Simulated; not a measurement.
# A series of single points on GaN

System: GaN (Pmc2₁, 8 atoms in the cell).
Method: DFT PBE, scalar-relativistic, plane waves, PAW, PAW set soft_1, no spin polarisation.

The 9 runs differ only in the geometry, by a shift of atoms along one path in a fixed cell. The shift s is measured from run 5: N5 moves along the Cartesian direction (0.00, 0.00, 1.00), and Ga1, Ga2, Ga3, Ga4, N6, N7 and N8 with it in fixed proportion. The structure derives from an entry of the Crystallography Open Database.

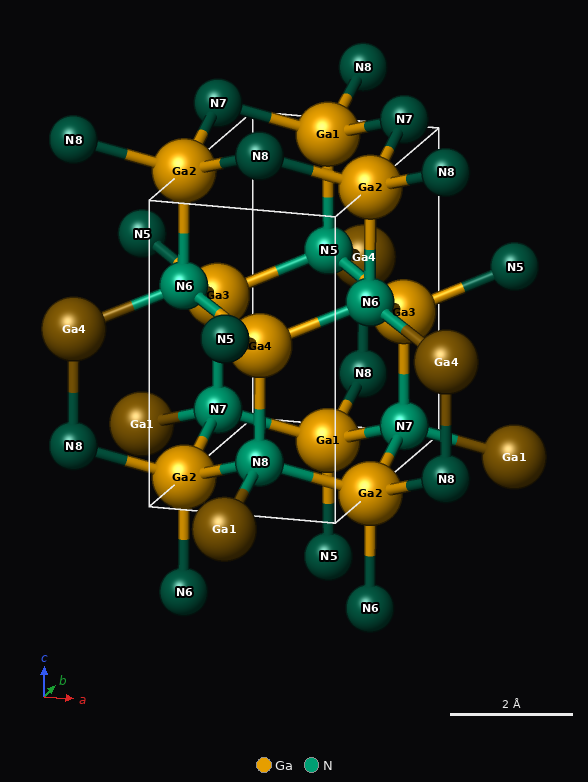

Figure 1. The structure of run 5 (ball-and-stick view of the cell of the calculation, set on other vectors, seen slightly off an axis; neighbours outside the cell are drawn fainter; atoms are numbered from 1 in the order of the input).

### Input of run 5
```yaml
crystal:
  lattice:
    - [-3.2185392732, 0.0, 0.0]
    - [0.0, 0.0, -5.2433778863]
    - [1.0e-10, -5.5746735474, 0.0]
  atoms:
    - { symbol: Ga, position: [0.5, 0.0030475019, 0.1720267142] }
    - { symbol: Ga, position: [0.0, -0.0013207833, 0.6613066192] }
    - { symbol: Ga, position: [0.0, 0.4986792167, 0.3386933808] }
    - { symbol: Ga, position: [0.5, 0.5030475019, 0.8279732858] }
    - { symbol: "N", position: [0.5, 0.6231887491, 0.1675727562] }
    - { symbol: "N", position: [0.0, 0.6250845323, 0.6657605772] }
    - { symbol: "N", position: [0.0, 0.1250845323, 0.3342394228] }
    - { symbol: "N", position: [0.5, 0.1231887491, 0.8324272438] }
basis:
  ecutwfc: 520.0
kpoints:
  mp_grid: { grid: [8, 6, 6] }
hamiltonian:
  xc: pbe
  pseudopotentials: { kind: paw, paw: { folder: soft_1 } }
scf:
  occupations: { method: gaussian, width: 0.05 }
output:
  forces: true
  stress: true
  eigenvalues: true
```

Command:
```bash
dft run input.yaml --threads 4 --pin off --max-ram 8192MiB --backend cpu --events-out ev --progress --plain --runs-dir out
```

Lattice vectors (Å) and fractional positions of run 5:
```
  -3.218539    0.000000    0.000000
   0.000000    0.000000   -5.243378
   0.000000   -5.574674    0.000000
Ga  0.500000  0.003048  0.172027
Ga -0.000000 -0.001321  0.661307
Ga  0.000000  0.498679  0.338693
Ga  0.500000  0.503048  0.827973
N   0.500000  0.623189  0.167573
N  -0.000000  0.625085  0.665761
N  -0.000000  0.125085  0.334239
N   0.500000  0.123189  0.832427
```

Run 6 differs from it as follows:
```diff
-    - { symbol: Ga, position: [0.5, 0.0030475019, 0.1720267142] }
-    - { symbol: Ga, position: [0.0, -0.0013207833, 0.6613066192] }
-    - { symbol: Ga, position: [0.0, 0.4986792167, 0.3386933808] }
-    - { symbol: Ga, position: [0.5, 0.5030475019, 0.8279732858] }
-    - { symbol: "N", position: [0.5, 0.6231887491, 0.1675727562] }
-    - { symbol: "N", position: [0.0, 0.6250845323, 0.6657605772] }
-    - { symbol: "N", position: [0.0, 0.1250845323, 0.3342394228] }
-    - { symbol: "N", position: [0.5, 0.1231887491, 0.8324272438] }
+    - { symbol: Ga, position: [0.5, 0.0037984567, 0.1720261593] }
+    - { symbol: Ga, position: [0.0, -0.0005698286, 0.6613060643] }
+    - { symbol: Ga, position: [0.0, 0.4994301714, 0.3386939357] }
+    - { symbol: Ga, position: [0.5, 0.5037984567, 0.8279738407] }
+    - { symbol: "N", position: [0.5, 0.6194507026, 0.1675692392] }
+    - { symbol: "N", position: [0.0, 0.6213464858, 0.6657570602] }
+    - { symbol: "N", position: [0.0, 0.1213464858, 0.3342429398] }
+    - { symbol: "N", position: [0.5, 0.1194507026, 0.8324307608] }
```

### Results, with one run withheld

```tsv
run	shift s of N5 (Å)	free energy per atom, from the lowest run given (meV)	pressure (GPa)	gap on the mesh (eV)	force along the path (eV/Å)
1	−0.0980	45.61	1.49	1.55	8.250
2	−0.0784	27.95	0.95	1.58	6.207
3	−0.0588	15.03	0.55	1.61	4.374
4	−0.0392	6.36	0.30	1.63	2.733
5	0.0000	0.00	0.15	1.69	−0.028
6	0.0196	?	?	?	?
7	0.0392	5.63	0.39	1.66	−2.174
8	0.0588	12.04	0.63	1.62	−3.042
9	0.0784	20.43	0.93	1.59	−3.785
```

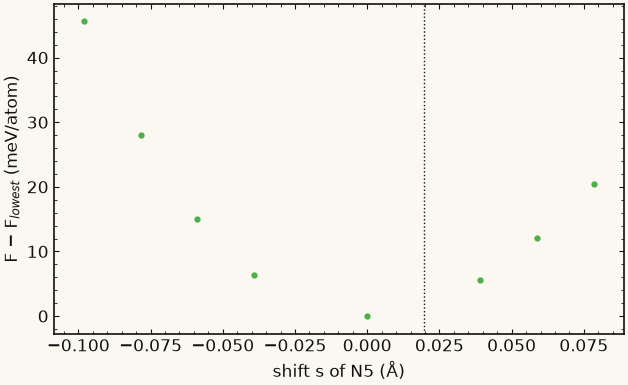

Figure 2. Free energy per atom of the runs given; the dotted line marks run 6.

Fit the runs given and predict run 6.

A cubic polynomial in the coordinate, fitted to the 8 runs given, misses them by at most 0.07 meV per atom. With x = s + 0.0122, it reads F = 0.47448 − 95.348 x + 4266.8 x² − 8705.6 x³ (meV per atom). At run 6 it gives 1.48 meV per atom, and the run itself gives 1.50. The slope of the fit gives a force −dF/ds of −1.197 eV/Å along the path (summed over the atoms that move), and the printed forces give −1.172 eV/Å. The fit has its minimum at s = −0.0006 Å. The gap on the mesh lies between 1.55 eV (run 1) and 1.70 eV (run 6); run 6 has 1.70 eV. These are gaps of this functional on this mesh, which can miss the band edges; they aren't the measured gap.

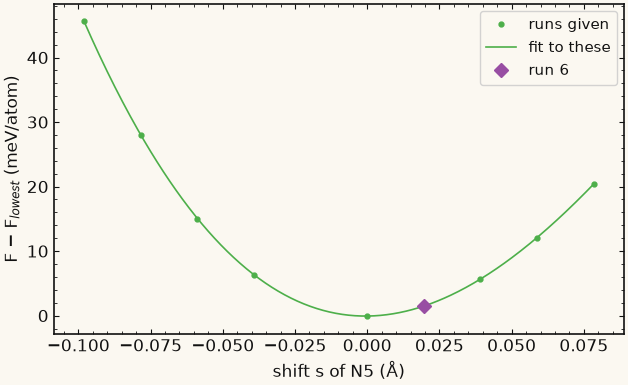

Figure 3. The fit and the withheld run.

### Output, shortened to warnings, some set-up lines, iterations and results (run 6)
```
Basis set: ecut = 520 eV, 2521 PW (Γ), exchange–correlation on 48×80×90 points (8 copies of the dense FFT grid, shifted against one another)
Symmetry: 4 space group operations
k-points: 80 of 288 (time reversal used)
Initial density: superposition of atomic densities (chi_scale 0.1, normalization cell, long waves kept (reshape's long-wave potential 0.01 eV rms))
[...]
SCF iter   1: F=—  HF=-16674.265892 eV  |F-HF|=—  |Δ(HF+E_count)|=         —  Δρ=1.09e-1  dr2=9.75e0  ethr=3.10e-3  ⟨swp⟩=5.3  Hψ=11961  notcnv=0
SCF iter   2: F=—  HF=-16671.847186 eV  |F-HF|=—  |Δ(HF+E_count)|=    2.42e0  Δρ=4.63e-2  dr2=1.06e0  ethr=3.10e-3  ⟨swp⟩=2.6  Hψ=7507  notcnv=0  defer=282
SCF iter   3: F=—  HF=-16671.676701 eV  |F-HF|=—  |Δ(HF+E_count)|=   1.70e-1  Δρ=1.80e-2  dr2=2.22e-1  ethr=1.47e-3  ⟨swp⟩=2.0  Hψ=3596  notcnv=0  defer=282
SCF iter   4: F=—  HF=-16671.649819 eV  |F-HF|=—  |Δ(HF+E_count)|=   2.69e-2  Δρ=3.22e-3  dr2=1.23e-2  ethr=3.08e-4  ⟨swp⟩=3.0  Hψ=6476  notcnv=0  defer=282
SCF iter   5: F=—  HF=-16671.647138 eV  |F-HF|=—  |Δ(HF+E_count)|=   2.68e-3  Δρ=2.80e-3  dr2=4.62e-3  ethr=1.71e-5  ⟨swp⟩=2.0  Hψ=6461  notcnv=0  defer=202
SCF iter   6: F=—  HF=-16671.650285 eV  |F-HF|=—  |Δ(HF+E_count)|=   3.15e-3  Δρ=7.61e-4  dr2=4.37e-4  ethr=6.42e-6  ⟨swp⟩=2.9  Hψ=6477  notcnv=0  defer=202
SCF iter   7: F=—  HF=-16671.650652 eV  |F-HF|=—  |Δ(HF+E_count)|=   3.67e-4  Δρ=1.36e-4  dr2=1.97e-5  ethr=6.07e-7  ⟨swp⟩=2.0  Hψ=5962  notcnv=0  defer=202
SCF iter   8: F=—  HF=-16671.650767 eV  |F-HF|=—  |Δ(HF+E_count)|=   1.15e-4  Δρ=8.85e-5  dr2=6.98e-6  ethr=2.74e-8  ⟨swp⟩=2.0  Hψ=6320  notcnv=0  defer=202
SCF iter   9: F=—  HF=-16671.650765 eV  |F-HF|=—  |Δ(HF+E_count)|=   1.87e-6  Δρ=1.17e-5  dr2=1.13e-7  ethr=9.69e-9  ⟨swp⟩=2.0  Hψ=6045  notcnv=0  defer=202
SCF iter  10: F=-16671.650765 eV  HF=-16671.650765 eV  |F-HF|=7.82e-10  |Δ(HF+E_count)|=   1.80e-7  Δρ=4.90e-6  dr2=2.02e-8  ethr=1.39e-10  ⟨swp⟩=10.1  Hψ=15696  notcnv=0
SCF 1 converged in 10 iterations: F = -16671.650765 eV  dr2 = 2.02e-8
SCF converged after 10 iterations
Free energy (F): -16671.650765 eV
Harris-Foulkes:  -16671.650765 eV  (|F-HF|=7.82e-10)
Internal energy: -16671.650765 eV  (E = F + TS)
E sigma→0 (E₀):  -16671.650765 eV
Fermi energy:    10.110923 eV
--- Per-component energies (eV) ---
  E_band       = -49.415409
  E_kinetic    = 958.609914
  E_local      = -5764.329194  (includes V_loc(G=0)·N_el)
  E_nonlocal   = -217.582141
  E_hartree    = 3621.130380
  E_xc         = -487.735836
  E_vxc        = -521.716533  (∫ρ·V_xc dr)
  E_paw        = -8499.397872  (= ΣΔE_a)
  E_vpaw       = -1746.658841  (= ΣTr[D̂ρ^β])
  E_aug_tail   = -0.000090  (compensation charges beyond the density's cutoff)
  E_ewald      = -6282.345925
  E_smearing   = -0.000000  (= −TS)
  E_closure    = -0.000000  (closes the sum)
  Σ components = -16671.650765   (vs F -16671.650765, Δ=0.00e0)
--- Forces (eV/Å), atoms counted from 1 ---
  atom   1  Ga    -0.00000000     0.70183461     0.48958882
  atom   2  Ga     0.00000000    -0.73153802    -0.00150644
  atom   3  Ga    -0.00000000     0.73153802    -0.00150644
  atom   4  Ga     0.00000000    -0.70183461     0.48958882
  atom   5  N     -0.00000000     0.00976559    -0.24523228
  atom   6  N      0.00000000    -0.05152594    -0.24285724
  atom   7  N     -0.00000000     0.05152594    -0.24285724
  atom   8  N      0.00000000    -0.00976559    -0.24523228
  max |Σ_I F_I| component: 1.43e-5 eV/Å
--- Stress (GPa, compression-positive) ---
        0.881937      -0.000000       0.000000
       -0.000000       0.914957      -0.000000
        0.000000      -0.000000      -1.122469
  P = ⅓ Tr σ = 0.2248 GPa (2.248 kbar)
```

Run times: 9 timed runs behind this (PBE single point; inputs of 8 atoms) took 9.7 to 15 s of wall time each (median 12 s), on 4 threads of Arm Neoverse V2 or Intel Xeon Platinum 8488C (Sapphire Rapids). The hosts were shared, and the program was a development build.
